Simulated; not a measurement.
# SiC (P6_3mc): Bi_Si, q = +1, part 2 of 2

Aim: the structure, spin and electronic states of Bi_Si in SiC (P6_3mc) with charge +1. The model is a cell of 108 host atoms with 1 Si taken out and 1 Bi put in.

Plane-wave PAW DFT, r2SCAN; relaxation and single points of a defect supercell at fixed charge in a uniform background.

So far: Set-up; Relaxation, r2SCAN.

## 3. Levels and charges at this geometry

Level of this step: plane-wave PAW DFT, r2SCAN; single point of a charged defect supercell on the structure relaxed with r2SCAN; PAW set soft_1.

The relaxed structure is kept and the sampling changed to a 2×2×2 shifted mesh. This run also reports how far each state near the gap is spread.

The sampling is now a 2×2×2 shifted mesh.

qp1.point/input.yaml

```yaml
crystal:
  checkpoint: "../qp1.relax.run"
  host: checkpoint
total_charge: 1
basis:
  ecutwfc: 500
  xc_grid: 2
hamiltonian:
  xc: r2scan
  pseudopotentials: { kind: paw, paw: { folder: soft_1 } }
kpoints:
  mp_grid: { grid: [2, 2, 2], shift: [0.5, 0.5, 0.5] }
scf:
  occupations: { method: fermi_dirac, width: 0.01 }
  max_iter: 80
output:
  forces: true
  eigenvalues: true
  charged_corrections:
    epsilon: [7.09, 7.09, 7.35]
    static_epsilon: [10.43, 10.43, 10.95]
    defect_position: [0.666667, 0.666667, 0.499722]
  eigenstates: { localisation: true }
  populations: true
  band_densities: [{ bands: [v1, v1] }, { bands: [c1, c1] }]
  write_density: true
  write_potential: true
  volumetric_format: npy
checkpoint:
  read: "../qp1.relax.run"
  write: "../qp1.point.run"
  compress: false
  write_wavefunctions: false
  write_every: 100000
```

Run with:

```sh
> dft run input.yaml --threads 4 --pin off --max-ram 15073MiB --backend cpu --events-out ev --progress --plain --runs-dir out
```

Numbers of over 12 decimals in the logs are rounded to 6 here.

The log of the run:

```text
[...]
crystal.checkpoint: the structure is that of <dir>, a `relax` run, at its step 5: its result, under r2scan at a charge of 1 e; 108 atoms read, 0 with a starting moment; crystal.structure_sha256 for this input is
[...]
Crystal: 108 atoms, lattice volume = 1116.095 Å³
Basis set: ecut = 500 eV, 28399 PW (Γ), exchange–correlation on 144×144×240 points (8 copies of the dense FFT grid, shifted against one another)
Bands: 329, of which v1, the nominal top of the filled ones, is band 221 counted from 1 (220 counted from 0)
Symmetry: 1 space group operations
[...]
k-points: 4 of 8 (time reversal used)
[...]
SCF iter   6: F=-59911.445416 eV  HF=-59911.445416 eV  |F-HF|=1.86e-8  |Δ(HF+E_count)|=   4.51e-8  Δρ=2.75e-6  dr2=9.59e-8  dr2_τ=8.43e-9  ethr=2.26e-11  ⟨swp⟩=15.0  Hψ=10366  notcnv=0
SCF 1 converged in 6 iterations: F = -59911.445416 eV  dr2 = 9.59e-8
[...]
SCF converged after 6 iterations
Free energy (F): -59911.445416 eV
[...]
Internal energy: -59911.445416 eV  (E = F + TS)
E sigma→0 (E₀):  -59911.445416 eV
Fermi energy:    10.924826 eV
[...]
--- Forces (eV/Å), atoms counted from 1 ---
  atom   1  Si     0.04025403    -0.02419607     0.03014062
  atom   2  Si    -0.04014675     0.02530106     0.04214805
  [... 2 atoms left out ...]
  atom   5  Si     0.12582340     0.07388569     0.04241238
  [... 23 atoms left out ...]
  atom  29  Si     0.00302609    -0.01851886     0.04946635
  [... 23 atoms left out ...]
  atom  53  Si    -0.00370309    -0.14511520     0.04434073
  [... 5 atoms left out ...]
  atom  59  C      0.23676674     0.21324696     0.06749207
  [... 5 atoms left out ...]
  atom  65  Si     0.04039592     0.00465568     0.03224889
  [... 5 atoms left out ...]
  atom  71  C     -0.10295737     0.05653922    -0.01054215
  [... 17 atoms left out ...]
  atom  89  Si     0.02081098     0.00624250     0.04854463
  [... 11 atoms left out ...]
  atom 101  Bi     0.00664030    -0.01125672    -0.01502187
  [... 2 atoms left out ...]
  atom 104  C      0.08885402    -0.03075941    -0.08916064
  [... 2 atoms left out ...]
  atom 107  C     -0.07057862    -0.31655688     0.04854342
  [... 1 atom left out ...]
  max |Σ_I F_I| component: 3.38e-2 eV/Å
[...]
F Makov-Payne    = n/a  (the rows are of the electrons' constant alone; dft place-levels tells what screens the charge)
[...]
--- Band table (eV) ---
[...]
[... further k-points left out ...]
--- Löwdin populations: 108 sites ---
  site symbol       q [e]
     0     Si      2.9247
     1     Si      2.9285
  [... 2 atoms left out ...]
     4     Si      2.9404
  [... 23 atoms left out ...]
    28     Si      2.9435
  [... 23 atoms left out ...]
    52     Si      2.9402
  [... 5 atoms left out ...]
    58      C      4.9362
  [... 5 atoms left out ...]
    64     Si      2.9420
  [... 5 atoms left out ...]
    70      C      4.9403
  [... 17 atoms left out ...]
    88     Si      2.9435
  [... 11 atoms left out ...]
   100     Bi     13.5993
  [... 2 atoms left out ...]
   103      C      4.9355
  [... 2 atoms left out ...]
   106      C      4.9358
  [... 1 atom left out ...]
  spilling = 0.009938 (of n_electrons = 442.000000)
--- Band densities, each state counted as filled ---
  window                                       electrons  max residual (eV)  cut levels
  bands: [v1, v1]                               2.000000             3.3e-9           0
  bands: [c1, c1]                               2.000000             4.5e-4           0
```

Wall time 3.6 min (4 threads of Arm Neoverse V1, shared host); peak memory 8.1 GiB.

In the SCF lines HF is the Harris–Foulkes energy and dr2 the Hartree energy of the density residual, in eV; the loop may stop once dr2 is under the threshold and the program's other checks hold. Hψ counts applications of the Hamiltonian.

Under r2SCAN at a 2×2×2 shifted mesh the largest force component on this structure is 0.32 eV/Å, so it isn't at rest in these settings.

From eigenstates.tsv, first k-point; energies on the run's zero. The participation number counts the atoms that a state is spread over, of 108; bands count from 0.

| spin | band | energy (eV) | occupation | participation | largest share on | share |
| --- | --- | --- | --- | --- | --- | --- |
| both | 215 | 8.927 | 2.00 | 66.7 | C72 | 0.03 |
| both | 216 | 9.024 | 2.00 | 73.8 | C104 | 0.02 |
| both | 217 | 9.160 | 2.00 | 81.1 | C79 | 0.02 |
| both | 218 | 9.180 | 2.00 | 76.0 | C36 | 0.03 |
| both | 219 | 9.265 | 2.00 | 73.4 | C19 | 0.02 |
| both | 220 | 9.393 | 2.00 | 78.9 | C36 | 0.02 |
| both | 221 | 12.444 | 0.00 | 91.5 | Si51 | 0.02 |
| both | 222 | 12.501 | 0.00 | 98.0 | Bi101 | 0.02 |
| both | 223 | 12.747 | 0.00 | 94.9 | Bi101 | 0.02 |
| both | 224 | 12.778 | 0.00 | 89.6 | Si64 | 0.02 |
| both | 225 | 13.002 | 0.00 | 38.5 | Bi101 | 0.08 |

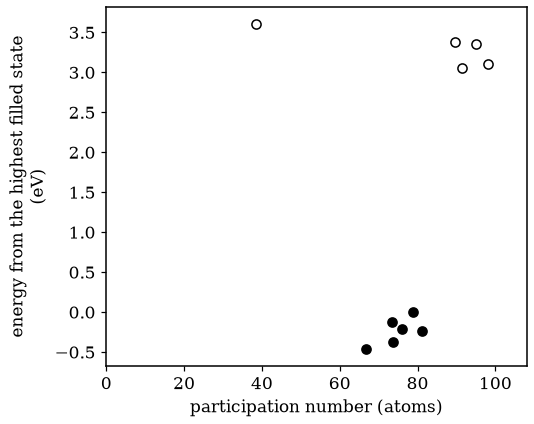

States next to the filling edge at the first k-point: energy against spread. Filled marks are occupied, open marks empty.

Under r2SCAN at the first k-point of a 2×2×2 shifted mesh, the highest filled state is spread over 79 of 108 atoms, and the lowest empty one, 3.05 eV above it, is spread over 92 of 108 atoms.

Valence electrons by atom (Löwdin), nearest atoms first, with the excess over far atoms of the same element, which can also hold differences between inequivalent host sites (the log counts sites from 0):

| atom | distance from the centre (Å) | electrons | excess |
| --- | --- | --- | --- |
| Bi101 | 0.01 | 13.599 | - |
| C71 | 2.12 | 4.940 | -0.034 |
| C59 | 2.13 | 4.936 | -0.038 |
| C107 | 2.13 | 4.936 | -0.039 |
| C104 | 2.15 | 4.935 | -0.039 |
| Si89 | 3.12 | 2.943 | 0.010 |
| Si29 | 3.13 | 2.944 | 0.010 |
| Si53 | 3.13 | 2.940 | 0.007 |

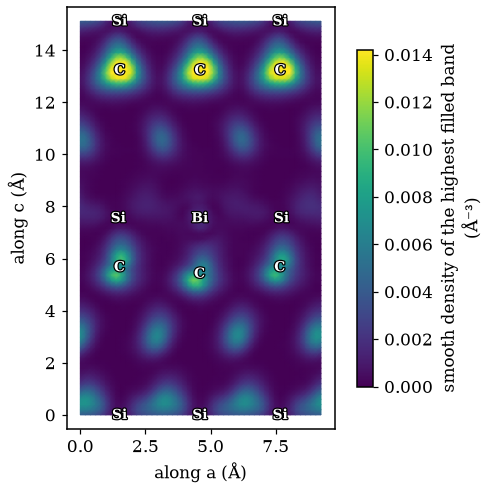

Smooth density of the highest filled band in the ac plane at fractional y = 0.667, through the centre, with atoms of Si and C and Bi within 0.45 Å of it.

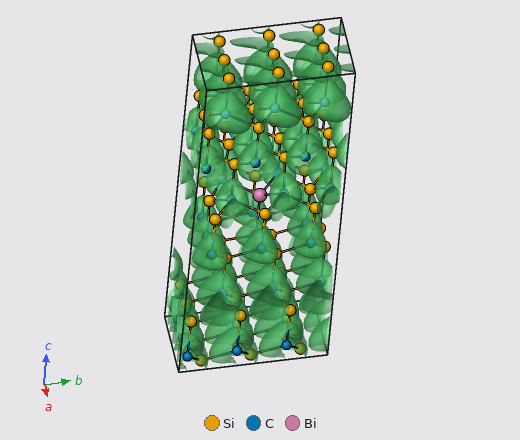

Surface of smooth density of the highest filled band = 0.0028 Å⁻³, which holds about 70 % of the integral of its size.

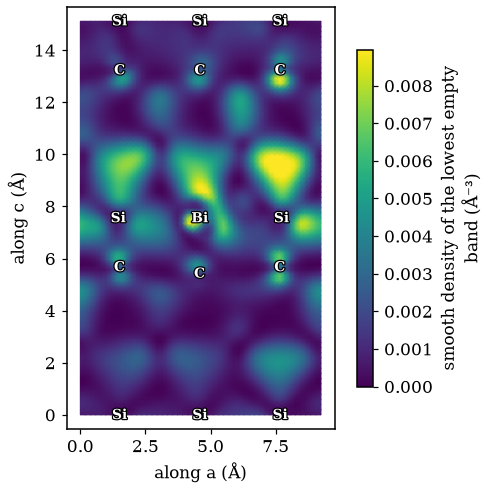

Smooth density of the lowest empty band in the ac plane at fractional y = 0.667, through the centre, with atoms of Si and C and Bi within 0.45 Å of it.

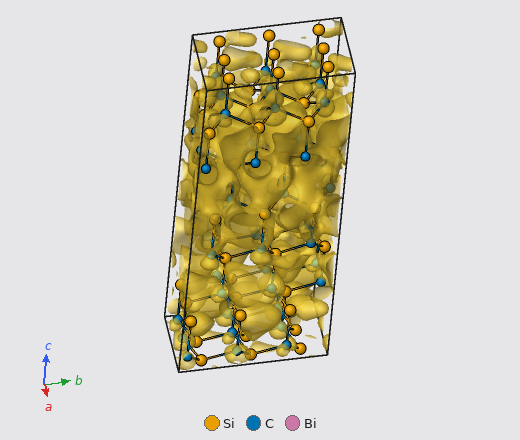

Surface of smooth density of the lowest empty band = 0.0018 Å⁻³, which holds about 70 % of the integral of its size.

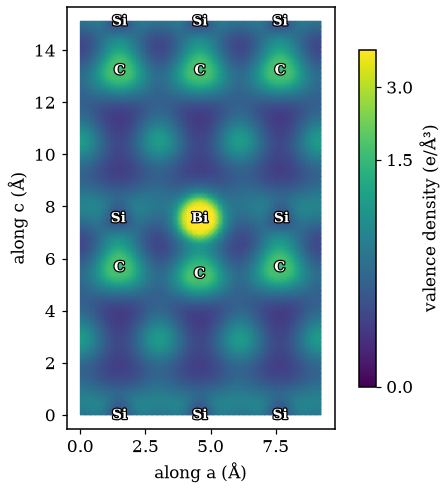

Valence density in the ac plane at fractional y = 0.667, through the centre, with atoms of Si and C and Bi within 0.45 Å of it. It is the smooth field of the valence electrons, not physical close to the nuclei. The colour scale is stretched toward low values.

From the caveats of place-levels on the r2SCAN run of this state at a 2×2×2 shifted mesh, each cut to its opening words:

- charge +1: how wide its charge is, is not read beside other atoms or cores, and a band state would take no correction

## 4. What came out

```
charge                                                                 : +1
total moment                                                           : none, the run has no spin polarisation
energy gained in the first finished relaxation of this state as set up : 7.26 eV, from the randomly displaced start
largest displacement from the ideal sites                              : 0.25 Å
neighbours of Bi101                                                    : C 2.12, C 2.13, C 2.13, C 2.14, Si 3.12, Si 3.12, Si 3.13, Si 3.13, Si 3.14, Si 3.14, Si 3.16, Si 3.16, Si 3.16, Si 3.16 Å
move of Bi101 off its site                                             : 0.01 Å
highest filled state at the first k-point                              : spread over 79 of 108 atoms
lowest empty state at the first k-point                                : 3.05 eV above it, spread over 92 of 108 atoms
```

What this shows: At charge +1 the cell relaxes by 7.26 eV from its start (a figure that depends in part on that start) in its first finished relaxation; after the last one (r2SCAN) atoms stand up to 0.25 Å from the ideal sites; at the first k-point the highest filled state is spread over 79 of 108 atoms and the lowest empty one lies 3.05 eV above it. place-levels (r2SCAN) holds charge +1 at 0 μB, and puts (+1/0) at 2.40 eV (with band filling) above the valence top, with a gap of 2.37 eV. The energy fell by 7.259 eV from the randomly displaced start; against the sites as typed, C107 ends farthest off, by 0.25 Å, once the mean shift is taken out. Against a neutral run at the same places, place-levels reads the difference in charge as wide (3.43 Å where it is widest against the cell, wide from 1.39 Å); the carrier so read can be that of either run. Keep in mind: r2SCAN makes the gap too small and tends to spread out bound carriers; spin–orbit coupling, which can matter with heavy atoms, is left out; force components of up to 0.32 eV/Å remain in a run at the final settings.

[Logs are printed without paths, hosts, clocks, repeated set-up lines and the standing remarks that a program may print on its own settings, such as how far it seeks lower states.]

[Hosts, paths, dates, database ids (printed as entryN), source tags and the programs' standing remarks are cut or masked in the printed files.]

[A defect's name tells the site on which it was built; relaxed atoms can leave that site.]

[For some hosts the program warned that the k-mesh of the response run may be too coarse for force constants and the static dielectric constant; such warnings are not shown here.]
